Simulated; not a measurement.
Run report: AsH3, single-point calculation

System: AsH3.
Method: RKS wB97M-V/def2-TZVPPD.

The input adds 4 ghost centres (basis functions without nuclei or electrons, not drawn) at the places of a partner molecule, so the energy is that in the basis of the pair. The geometry: rigid move from PBE0-D4/def2-TZVP.

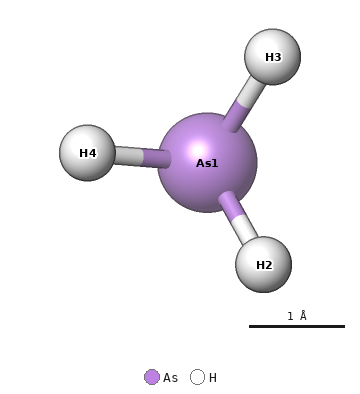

**Figure 1.** The structure (ball-and-stick view, seen at a tilt; atoms are numbered from 1 in the order of the input). Bond lengths as drawn: As–H 1.52 Å.

### Input
```yaml
crystal:
  periodic: [false, false, false]
  atoms:
    - {symbol: As, position_ang: [0.390193, -0.142185, 1.437553]}
    - {symbol: H, position_ang: [-0.521876, 1.060139, 1.620560]}
    - {symbol: H, position_ang: [-0.769691, -1.117245, 1.561519]}
    - {symbol: H, position_ang: [0.696701, -0.217123, 2.927879]}
basis:
  gaussian:
    orbitals: "def2-TZVPPD.json"
    ghost_atoms:
      - {symbol: As, position_ang: [-0.375900, 0.107280, -1.800856]}
      - {symbol: H, position_ang: [-0.705617, 0.253802, -3.280909]}
      - {symbol: H, position_ang: [0.719728, 1.158872, -1.875353]}
      - {symbol: H, position_ang: [0.606581, -1.022138, -2.065712]}
hamiltonian: {xc: {name: wB97M-V}}
```

Machine: 4 threads of Arm Neoverse V2, 23 GiB of memory available, shared host.

Run as:
```bash
dft run in.yaml --threads 4 --pin off --events-out ev --progress --plain --max-ram 9574MiB
```

### What the program printed
```
Functional definition: wB97M-V
  name "wB97M-V"
  cite "Mardirossian & Head-Gordon, J. Chem. Phys. 144, 214110 (2016) doi:10.1063/1.4952647"
  cite "Becke, J. Chem. Phys. 107, 8554 (1997) doi:10.1063/1.475007"
  cite "Vydrov & Van Voorhis, J. Chem. Phys. 133, 244103 (2010) doi:10.1063/1.3521275"
  # Of w^i u^j: cxij and so on, Table III.
  parameter omega = 0.3/bohr
  parameter cx = 0.15
  parameter cx01 = 1.007
  parameter cx10 = 0.259
  parameter css00 = 0.443
  parameter css04 = -1.437
  parameter css10 = -4.535
  parameter css20 = -3.390
  parameter css43 = 4.278
  parameter cos00 = 1.000
  parameter cos10 = 1.358
  parameter cos20 = 2.924
  parameter cos21 = -8.812
  parameter cos60 = -1.390
  parameter cos61 = 9.142
  parameter b = 6.0
  parameter c = 0.01
  gx(w, u) = 1 - cx + cx01*u + cx10*w
  gss(w, u) = css00 + css04*u^4 + css10*w + css20*w^2 + css43*w^4*u^3
  gos(w, u) = cos00 + cos10*w + (cos20 + cos21*u)*w^2 + (cos60 + cos61*u)*w^6
  exchange = spin_sum(e_x_unif_sr(omega)*gx(b97_w, b97_u_x)) + cx*exact_x_sr(omega) + exact_x_lr(omega)
  correlation = spin_sum(e_c_pw_mod_same_spin*gss(b97_w, b97_u_same))
      + integral(e_c_pw_mod_opposite_spin*gos(b97_w_opposite, b97_u_opposite)) + vv10(b, c)
1150 factors; their error is unknown
291 factors; integrals over basis functions are off by at most 3.6e-5 eV
mean field evaluation 1: about -60885.7832 eV, gradient 9.4e0 eV
mean field evaluation 2: about -60885.9026 eV, gradient 5.8e0 eV
mean field evaluation 4: about -60885.9292 eV, gradient 2.8e-1 eV
mean field evaluation 8: about -60886.0721 eV, gradient 3.6e-2 eV
mean field -60886.07209127 eV, -2237.5218792922 hartree, gradient 3.5e-5 eV, S^2 0.000000; 0 other end points of the search recorded, 0 dependent functions left out
reference -60886.07214027 eV, -2237.5218810928 hartree; 18, 18 occupied and 192, 192 virtual orbitals, 1150 factors
Total energy: -60886.07214027 eV, -2237.5218810928 hartree
```

### Key numbers

```csv
quantity,value
outcome,converged
total energy,−60886.0721 eV
SCF solution under orbital rotations,stable
wall time,4.3 s (CPU time 16 s)
peak memory,0.48 GiB
```
